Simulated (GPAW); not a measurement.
**Core-hole calculation of the N K edge in Ca2NF (R-3m)**

What does one-electron theory with a core hole give for the N K edge of Ca2NF (R-3m)?

Method: X-ray absorption from dipole matrix elements to empty bands, plane-wave PAW LDA, in GPAW 26.7.0.

## (1) The starting structure

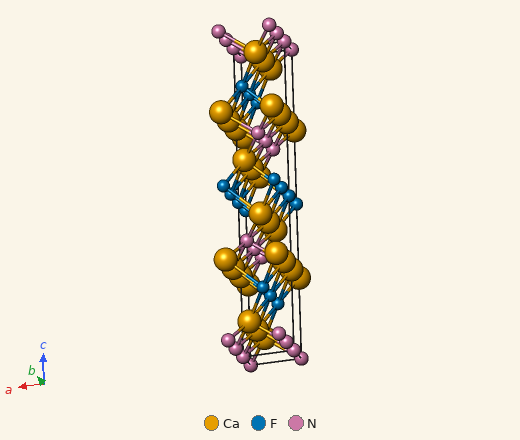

The starting structure, seen from a free direction (calcium orange, fluorine blue, nitrogen pink). 1×3×1 cells are drawn. This picture shows the conventional cell, with its axes. Bonds to atoms that aren't drawn are left out. Some periodic images of atoms are drawn too.

As a file:

```
Ca F N
1.0
     1.77174    1.02292    5.82152
    -1.77174    1.02292    5.82152
     0.00000   -2.04583    5.82152
Ca F N
2 1 1
Direct
  0.73860 0.73860 0.73860
  0.26140 0.26140 0.26140
  0.50000 0.50000 0.50000
  0.00000 0.00000 0.00000
```

## (2) The field without a hole

A plain self-consistent run shows whether there is a gap, which decides the set-up of the core-hole run.

Contents of scf.py:

```python
import numpy as np
from ase import Atoms
from ase.parallel import parprint, paropen
from gpaw import GPAW, PW, FermiDirac, Mixer, MixerDif, setup_paths
from gpaw.test import gen
setup_paths.insert(0, '.')
gen('N', name='nch1s', xcname='LDA', corehole=(1, 0, 0), write_xml=True)
from gpaw.mpi import world
world.barrier()

atoms = Atoms('Ca2FN',
    cell=[[1.77174161, 1.0229155, 5.82152056],
     [-1.77174161, 1.0229155, 5.82152056],
     [0, -2.04583099, 5.82152056]],
    scaled_positions=[[0.738598, 0.738598, 0.738598],
     [0.261402, 0.261402, 0.261402],
     [0.5, 0.5, 0.5],
     [0, 0, 0]],
    pbc=True)
atoms.calc = calc = GPAW(legacy_gpaw=True, mode=PW(500, force_complex_dtype=True), xc='LDA', setups={3: 'nch1s'},
    kpts={'size': (8, 8, 8), 'gamma': True}, occupations=FermiDirac(0.05),
    charge=0, mixer=Mixer(0.1, 5, 50), maxiter=150,
    convergence={'density': 0.0001, 'eigenstates': 1e-6}, txt='scf.txt')
energy = atoms.get_potential_energy() + calc.get_reference_energy()
ef = calc.get_fermi_level()
out = dict(energy=energy, fermi=ef, forces=atoms.get_forces().tolist())
parprint(f'all-electron energy {energy:.4f} eV, Fermi level {ef:.4f} eV')
ev = np.array([[calc.get_eigenvalues(k, s) for k in range(len(calc.get_ibz_k_points()))] for s in range(calc.get_number_of_spins())])
out['homo'], out['lumo'], out['counts'] = ev[ev < ef].max(), ev[ev > ef].min(), sorted(set((ev < ef).sum((0, 2)).tolist()))
out['filled'] = (ev[:, 0] < ef).sum(1).tolist()
import json
with paropen('out.json', 'w') as f:
    json.dump(out, f)
```

Command:

```console
$ OMP_NUM_THREADS=1 mpirun -n 4 gpaw python scf.py
```

Numbers of over 12 decimals in the logs are rounded to 6 here.

What it wrote:

```text
Input parameters:
  convergence: {density: 0.0001,
                eigenstates: 1e-06}
  kpts: {gamma: True,
         size: (8, 8, 8)}
  maxiter: 150
  mixer: {backend: pulay,
          beta: 0.1,
          method: separate,
          nmaxold: 5,
          weight: 50}
  mode: {ecut: 500.0,
         force_complex_dtype: True,
         name: pw}
  occupations: {fixmagmom: False,
                name: fermi-dirac,
                width: 0.05}
  setups: {3: nch1s}

Initialize ...

[... PAW data sets ...]

Reference energy: -41102.658944  # eV

Spin-paired calculation

[... convergence settings ...]
Symmetries present (total): 4
  [... symmetry matrices ...]

512 k-points: 8 x 8 x 8 Monkhorst-Pack grid + [1/16,1/16,1/16]
150 k-points in the irreducible part of the Brillouin zone
       k-points in crystal coordinates                weights
   0:     0.00000000    0.00000000    0.00000000          1/512
   1:     0.00000000    0.00000000    0.12500000          2/512
   2:     0.00000000    0.00000000    0.25000000          2/512
   3:     0.00000000    0.00000000    0.37500000          2/512
   4:     0.00000000    0.00000000    0.50000000          1/512
   5:     0.12500000   -0.12500000    0.00000000          2/512
   6:     0.12500000   -0.12500000    0.12500000          4/512
   7:     0.12500000   -0.12500000    0.25000000          4/512
   8:     0.12500000   -0.12500000    0.37500000          4/512
   9:     0.12500000   -0.12500000    0.50000000          2/512
          ...
 149:     0.50000000    0.50000000    0.50000000          1/512

Wave functions: Plane wave expansion
  Cutoff energy: 500.000 eV
  Number of coefficients (min, max): 1586, 1630
  Pulay-stress correction: 0.000000 eV/Ang^3 (de/decut=0.000000)
  Using FFTW library
  Wavefunction extrapolation:
    Improved wavefunction reuse through dual PAW basis

Occupation numbers: Fermi-Dirac:
  width: 0.0500  # eV

Eigensolver
   Davidson(niter=2)

Densities:
  Coarse grid: 32*32*32 grid
  Fine grid: 64*64*64 grid
  Total Charge: 0.000000

Density mixing:
  Method: separate
  Backend: pulay
  Linear mixing parameter: 0.1
  old densities: 5
  Width of damping distribution: 1.1
  Damping of long wavelength oscillations: 50

[... Hamiltonian set-up ...]
Number of atoms: 4
Number of atomic orbitals: 18
Number of bands in calculation: 18
Number of valence electrons: 32
Bands to converge: occupied

... initialized

Initializing position-dependent things.

Density initialized from atomic densities
Creating initial wave functions:
  18 bands from LCAO basis set

       Ca

       F

       Ca

       N

Atomic positions and initial magnetic moments

Positions:
   0 Ca     0.000000    0.000000   12.899290    ( 0.0000,  0.0000,  0.0000)
   1 Ca    -0.000000    0.000000    4.565271    ( 0.0000,  0.0000,  0.0000)
   2 F      0.000000    0.000000    8.732281    ( 0.0000,  0.0000,  0.0000)
   3 N      0.000000    0.000000    0.000000    ( 0.0000,  0.0000,  0.0000)

Unit cell:
           periodic     x           y           z      points  spacing
  1. axis:    yes    1.771742    1.022916    5.821521    32     0.0945
  2. axis:    yes   -1.771742    1.022916    5.821521    32     0.0945
  3. axis:    yes    0.000000   -2.045831    5.821521    32     0.0945

  Lengths:   6.170537   6.170537   6.170537
  Angles:   33.372332  33.372332  33.372332

Effective grid spacing dv^(1/3) = 0.1245

iter:   1   -27.243790
iter:   2   -25.322019   -0.32  -0.97
iter:   3   -24.156683   -0.21  -1.11
iter:   4   -24.094143   -1.51  -1.36
iter:   5   -24.061020   -2.12  -1.52
iter:   6   -24.092515   -1.34  -1.94
iter:   7   -24.053019   -2.73  -2.01
iter:   8   -24.036566   -2.21  -2.16
iter:   9   -24.044180   -2.69  -2.69
iter:  10   -24.036664c  -2.85  -2.44
iter:  11   -24.037026c  -2.98  -2.89
iter:  12   -24.036653c  -3.98  -3.12
iter:  13   -24.036618c  -5.01  -3.36
iter:  14   -24.036641c  -4.90  -3.52
iter:  15   -24.036615c  -5.20  -3.50
iter:  16   -24.036645c  -5.24  -3.67
iter:  17   -24.036617c  -5.03  -3.60
iter:  18   -24.036617c  -6.16c -4.36c

Converged after 18 iterations.

Dipole moment: (0.000000, 0.000000, 0.000000) |e|*Ang

Energy contributions relative to reference atoms: (reference = -41102.658944)

Kinetic:        +12.010037
Potential:       -6.001376
External:        +0.000000
XC:             -28.852094
Entropy (-ST):   -0.000000
Local:           -1.193185
SIC:             +0.000000
--------------------------
Free energy:    -24.036617
Extrapolated:   -24.036617

Showing only first 2 kpts
 Kpt  Band  Eigenvalues  Occupancy
  0    14      4.90359    2.00000
  0    15      4.90359    2.00000
  0    16      6.61420    0.00000
  0    17     10.79794    0.00000

  1    14      4.52390    2.00000
  1    15      4.90275    2.00000
  1    16      7.11787    0.00000
  1    17      9.17935    0.00000

Fermi level: 5.87822

Gap: 1.711 eV
Transition (v -> c):
  (s=0, k=0, n=15, [0.00, 0.00, 0.00]) -> (s=0, k=0, n=16, [0.00, 0.00, 0.00])
No difference between direct/indirect transitions

Forces in eV/Ang:
  0 Ca    0.00000    0.00000   -0.04803
  1 Ca    0.00000   -0.00000    0.04803
  2 F     0.00000    0.00000    0.00000
  3 N     0.00000    0.00000    0.00000
Scalar-relativistic atomic LDA calculation for N (Nitrogen, Z=7)
Core hole in 1s state (1s occupation: 2.0)
300 radial gridpoints.
|------------------------------------------------|
|------------------------------------------------|
[... the atom generator's iteration count ...]

Energy contributions:
-------------------------
Kinetic:      +53.816217
XC:            -6.142385
Potential:   -101.727472
-------------------------
Total:        -54.053639

state      eigenvalue         ekin         rmax
-----------------------------------------------
1s^2.0 :   -14.019608    21.782698        0.149
2s^2.0 :    -0.676924     2.368146        1.016
2p^3.0 :    -0.265967     1.838177        0.965
-----------------------------------------------
(units: Bohr and Hartree)

Generating PAW setup
Kinetic energy of the core from tauc = 43.592016
Cutoffs:
rc(s)=1.140
rc(p)=1.000
rc(d)=1.090
rc(vbar)=1.120
rc(comp)=1.090
rc(nct)=1.140

Kinetic energy of the core states: 43.565395
Charge: 0.0
Core electrons: 2.0
Valence electrons: 5.0
Pseudo-core charge: 0.013034
Shape function alpha=8.417
Pseudo-electron charge 5.012684
state    eigenvalue         norm
--------------------------------
2s(2) :    -0.676924     1.071713
*s    :     0.323076
2p(3) :    -0.265967     0.952074
*p    :     0.734033
*d    :     0.000000
--------------------------------

Diagonalizing with gridspacing h=0.050

state   all-electron     PAW
-------------------------------
2s:      -0.676924    -0.677975
2p:      -0.265967    -0.268121
*d:                    0.048644
*f:                    0.076426
-------------------------------
all-electron energy -41126.6956 eV, Fermi level 5.8782 eV
```

Run time: 30 s. Hardware: 4 MPI ranks of Intel Xeon Platinum 8488C (Sapphire Rapids), shared host; peak memory 0.23 GiB.

The mesh shows a gap of 1.71 eV, so the hole is first treated in a charged cell, without the excited electron.

## (3) Spectrum without a core hole, N atom 4

Without a hole the spectrum is the empty density of states of the right symmetry on the absorber, weighted by matrix elements. It needs only the small cell and serves as the baseline. The data set with a hole of occupation 0 only carries the core orbital.

The absorber has 6 Ca at 2.40 Å (octahedral, site symmetry -3m).

Contents of xas.py:

```python
import numpy as np
from ase import Atoms
from ase.parallel import parprint, paropen
from gpaw import GPAW, PW, FermiDirac, Mixer, MixerDif, setup_paths
from gpaw.test import gen
setup_paths.insert(0, '.')
gen('N', name='nch1s', xcname='LDA', corehole=(1, 0, 0), write_xml=True)
from gpaw.mpi import world
world.barrier()

atoms = Atoms('Ca2FN',
    cell=[[1.77174161, 1.0229155, 5.82152056],
     [-1.77174161, 1.0229155, 5.82152056],
     [0, -2.04583099, 5.82152056]],
    scaled_positions=[[0.738598, 0.738598, 0.738598],
     [0.261402, 0.261402, 0.261402],
     [0.5, 0.5, 0.5],
     [0, 0, 0]],
    pbc=True)
atoms.calc = calc = GPAW(legacy_gpaw=True, mode=PW(500, force_complex_dtype=True), xc='LDA', setups={3: 'nch1s'},
    kpts={'size': (8, 8, 8), 'gamma': True}, occupations=FermiDirac(0.02),
    charge=0, mixer=Mixer(0.1, 5, 50), maxiter=150,
    convergence={'density': 0.0001, 'eigenstates': 1e-6}, txt='scf.txt')
energy = atoms.get_potential_energy() + calc.get_reference_energy()
ef = calc.get_fermi_level()
out = dict(energy=energy, fermi=ef, forces=atoms.get_forces().tolist())
parprint(f'all-electron energy {energy:.4f} eV, Fermi level {ef:.4f} eV')
ev = np.array([[calc.get_eigenvalues(k, s) for k in range(len(calc.get_ibz_k_points()))] for s in range(calc.get_number_of_spins())])
out['homo'], out['lumo'], out['counts'] = ev[ev < ef].max(), ev[ev > ef].min(), sorted(set((ev < ef).sum((0, 2)).tolist()))
out['filled'] = (ev[:, 0] < ef).sum(1).tolist()

from ase.units import Ha
from gpaw.xas import dipole_matrix_elements
nb = int(calc.get_number_of_electrons() / 2) + 41
top, nb = nb, nb + 8 + nb // 12
nscf = calc.fixed_density(kpts={'size': (7, 7, 7), 'gamma': True}, nbands=nb,
    convergence={'bands': top, 'eigenstates': 5e-3}, maxiter=60, txt='nscf.txt')
cell = atoms.cell.array
ops = [cell.T @ U.T @ np.linalg.inv(cell.T) for U in nscf.wfs.kd.symmetry.op_scc]
filled = [16]  # bands filled in the ground state, by spin
E = np.arange(-25, 34, 0.1)
fwhm = np.interp(E, [4, 25], [0.9, 3.5])
Y, X, zero, highest = 0, 0, 1e9, 1e9
for spin in range(nscf.get_number_of_spins()):
    wfs = nscf.wfs
    mine = wfs.bd.get_slice()  # this rank's bands
    A = dipole_matrix_elements(wfs.setups[3])
    eps = np.zeros((wfs.kd.nibzkpts, nb))
    d = np.zeros((3, A.shape[1], wfs.kd.nibzkpts, nb), complex)
    for kpt in wfs.kpt_u:
        if kpt.s == spin and 3 in kpt.P_ani:
            eps[kpt.k, mine] = kpt.eps_n * Ha
            d[:, :, kpt.k, mine] = (kpt.weight * wfs.nspins / 2) ** 0.5 * np.inner(A, kpt.P_ani[3])
    world.sum(eps)
    world.sum(d)
    T = np.einsum('amkn,bmkn->abkn', d, d.conj()).real
    T = sum(np.einsum('ai,ijkn,bj->abkn', R, T, R) for R in ops) / len(ops)
    empty = np.ones_like(eps, bool) & (np.arange(nb) >= filled[spin])
    zero, highest = min(zero, eps[empty].min()), min(highest, eps[:, top - 1].min())
    lines = [(eps, T, empty)] if spin == 0 else lines + [(eps, T, empty)]
for eps, T, empty in lines:
    f = np.einsum('aakn->akn', T).reshape(3, -1)
    x = eps.ravel() - zero
    w = np.interp(x, E, fwhm) / 2.35482
    g = np.exp(-0.5 * ((E[:, None] - x) / w) ** 2) / (w * (2 * np.pi) ** 0.5)
    Y = Y + (f * empty.ravel()) @ g.T
    X = X + (f * ~empty.ravel()) @ g.T
out.update(E=E.round(2).tolist(), xas=Y.tolist(), xes=X.tolist(), zero=zero, valid=highest - zero, nk=len(eps), nb=nb)
for i in range(0, len(E), 10):
    parprint(f'{E[i]:7.2f}', *(f'{v:10.3e}' for v in Y[:, i]))
import json
with paropen('out.json', 'w') as f:
    json.dump(out, f)
```

Command:

```console
$ OMP_NUM_THREADS=1 mpirun -n 4 gpaw python xas.py
```

What it wrote:

```text
Input parameters:
  convergence: {density: 0.0001,
                eigenstates: 1e-06}
  kpts: {gamma: True,
         size: (8, 8, 8)}
  maxiter: 150
  mixer: {backend: pulay,
          beta: 0.1,
          method: separate,
          nmaxold: 5,
          weight: 50}
  mode: {ecut: 500.0,
         force_complex_dtype: True,
         name: pw}
  occupations: {fixmagmom: False,
                name: fermi-dirac,
[...]
*p    :     0.734033
*d    :     0.000000
--------------------------------

Diagonalizing with gridspacing h=0.050

state   all-electron     PAW
-------------------------------
2s:      -0.676924    -0.677975
2p:      -0.265967    -0.268121
*d:                    0.048644
*f:                    0.076426
-------------------------------
all-electron energy -41126.6956 eV, Fermi level 5.8046 eV
[...]
32.00  1.524e-04  1.524e-04  1.141e-04
  33.00  1.547e-04  1.547e-04  1.019e-04
[key lines of the parts left out:]
Converged after 18 iterations.
Dipole moment: (0.000000, 0.000000, 0.000000) |e|*Ang
Free energy:    -24.036617
Fermi level: 5.80459
```

The job ended after 54 s (4 MPI ranks; peak memory 0.37 GiB; 3.6 min of CPU time).

The N K spectrum, N atom 4, no core hole (energy from the lowest empty level; intensity scaled to a mean of 1 over the first 20 eV; polarised curves are means over the symmetry-equivalent atoms):

| E (eV) | isotropic | ε ⊥ c | ε ∥ c |
| --- | --- | --- | --- |
| -2.0 | 0.00 | 0.00 | 0.00 |
| -0.5 | 0.00 | 0.00 | 0.00 |
| 1.0 | 0.22 | 0.21 | 0.22 |
| 2.5 | 0.83 | 0.61 | 1.29 |
| 4.0 | 1.76 | 1.59 | 2.09 |
| 5.5 | 1.68 | 1.54 | 1.97 |
| 7.0 | 2.32 | 2.57 | 1.83 |
| 8.5 | 0.88 | 0.67 | 1.31 |
| 10.0 | 1.23 | 1.20 | 1.29 |
| 11.5 | 0.97 | 1.20 | 0.52 |
| 13.0 | 1.03 | 1.24 | 0.61 |
| 14.5 | 0.82 | 0.77 | 0.91 |
| 16.0 | 0.55 | 0.47 | 0.70 |
| 17.5 | 0.42 | 0.39 | 0.47 |
| 19.0 | 0.48 | 0.50 | 0.43 |
| 20.5 | 0.73 | 0.69 | 0.82 |
| 22.0 | 1.10 | 0.91 | 1.49 |
| 23.5 | 1.25 | 1.17 | 1.41 |
| 25.0 | 1.01 | 1.09 | 0.84 |
| 26.5 | 0.64 | 0.71 | 0.51 |
| 28.0 | 0.57 | 0.59 | 0.53 |
| 29.5 | 0.71 | 0.71 | 0.72 |

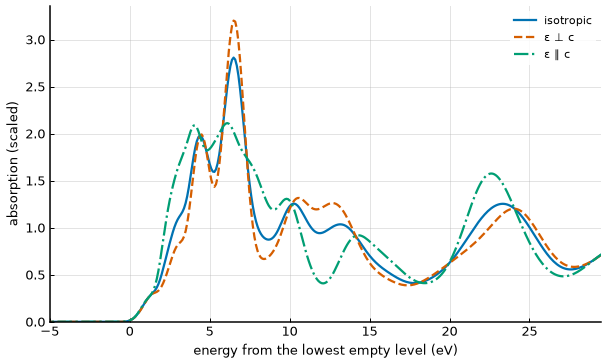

The N K edge, N atom 4, no core hole: main maxima at 4.4, 6.5 and 10.3 eV.

Main maxima below 24 eV (height): 4.4 eV (1.98), 6.5 eV (2.81), 10.3 eV (1.26), 13.2 eV (1.04) and 23.3 eV (1.25). A K edge sees empty p states on the absorber.

The same matrix elements for filled bands give the N K emission of N atom 4 (ground-state approximation; energy from the lowest empty level, largest value 1):

```csv
E (eV),emission
-24.0,0.00
-22.5,0.00
-21.0,0.00
-19.5,0.00
-18.0,0.00
-16.5,0.00
-15.0,0.00
-13.5,0.00
-12.0,0.00
-10.5,0.00
-9.0,0.00
-7.5,0.00
-6.0,0.00
-4.5,0.00
-3.0,0.42
-1.5,0.51
0.0,0.00
1.5,0.00
3.0,0.00
```

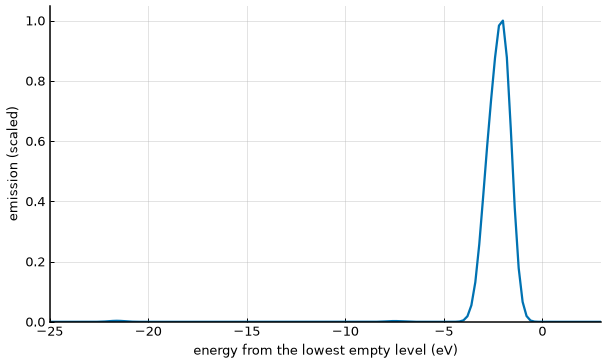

X-ray emission from the filled bands.

Emission maxima: -2.0 eV (1.00).

## (4) Supercell without a hole, the energy reference

The photon energy needs a difference of total energies, so the cell and mesh of the coming hole run are first run without a hole.

scf.py, as its differences from that of step 2:

```diff
@@ -10,13 +10,21 @@
 
-atoms = Atoms('Ca2FN',
-    cell=[[1.77174161, 1.0229155, 5.82152056],
-     [-1.77174161, 1.0229155, 5.82152056],
-     [0, -2.04583099, 5.82152056]],
-    scaled_positions=[[0.738598, 0.738598, 0.738598],
-     [0.261402, 0.261402, 0.261402],
-     [0.5, 0.5, 0.5],
-     [0, 0, 0]],
+atoms = Atoms('Ca6F3N3',
+    cell=[[-5.31522483, -3.06874649, 0],
+     [5.31522483, -3.06874649, 0],
+     [1.77174161, 1.0229155, 5.82152056]],
+    scaled_positions=[[0.738598, 0, 0.215794],
+     [0.40526467, 0.33333333, 0.215794],
+     [0.07193133, 0.66666667, 0.215794],
+     [0.261402, 0, 0.784206],
+     [0.92806867, 0.33333333, 0.784206],
+     [0.59473533, 0.66666667, 0.784206],
+     [0.5, 0, 0.5],
+     [0.16666667, 0.33333333, 0.5],
+     [0.83333333, 0.66666667, 0.5],
+     [0, 0, 0],
+     [0.66666667, 0.33333333, 0],
+     [0.33333333, 0.66666667, 0]],
     pbc=True)
-atoms.calc = calc = GPAW(legacy_gpaw=True, mode=PW(500, force_complex_dtype=True), xc='LDA', setups={3: 'nch1s'},
-    kpts={'size': (8, 8, 8), 'gamma': True}, occupations=FermiDirac(0.05),
+atoms.calc = calc = GPAW(legacy_gpaw=True, mode=PW(500, force_complex_dtype=True), xc='LDA', setups={9: 'nch1s'},
+    kpts={'size': (3, 3, 3), 'gamma': True}, occupations=FermiDirac(0.02),
     charge=0, mixer=Mixer(0.1, 5, 50), maxiter=150,
```

Command:

```console
$ OMP_NUM_THREADS=1 mpirun -n 4 gpaw python scf.py
```

What it wrote:

```text
Input parameters:
  convergence: {density: 0.0001,
                eigenstates: 1e-06}
  kpts: {gamma: True,
         size: (3, 3, 3)}
  maxiter: 150
  mixer: {backend: pulay,
          beta: 0.1,
          method: separate,
          nmaxold: 5,
          weight: 50}
  mode: {ecut: 500.0,
         force_complex_dtype: True,
         name: pw}
  occupations: {fixmagmom: False,
                name: fermi-dirac,
[...]
2s(2) :    -0.676924     1.071713
*s    :     0.323076
2p(3) :    -0.265967     0.952074
*p    :     0.734033
*d    :     0.000000
--------------------------------

Diagonalizing with gridspacing h=0.050

state   all-electron     PAW
-------------------------------
2s:      -0.676924    -0.677975
2p:      -0.265967    -0.268121
*d:                    0.048644
*f:                    0.076426
-------------------------------
all-electron energy -123380.0898 eV, Fermi level 5.8388 eV
[key lines of the parts left out:]
Converged after 19 iterations.
Dipole moment: (0.000000, -0.000000, 0.000000) |e|*Ang
Free energy:    -72.112969
Fermi level: 5.83879
```

Elapsed: 22 s, on 4 MPI ranks; peak memory 0.27 GiB; 87 s of CPU time.

Reference energy: -123380.090 eV with the cores included.

(Continued in part 2 of 2.)

[Banner, clock and machine lines of the logs are left out without a mark of their own.]

[Logs are printed without paths, hosts, clocks, repeated set-up lines and the standing remarks that a program may print on its own settings, such as how far it seeks lower states.]

[Hosts, paths, dates, database ids (printed as entryN), source tags and the programs' standing remarks are cut or masked in the printed files.]

[Lists of maxima count a maximum above −3 eV only where it reaches 4 % of the highest in the window and stands out from its surroundings by 2 % of it (1.5 % where it reaches 55 %); shoulders and weaker maxima are passed over, and of the rest the first, up to two pre-edge ones and the few strongest are named.]
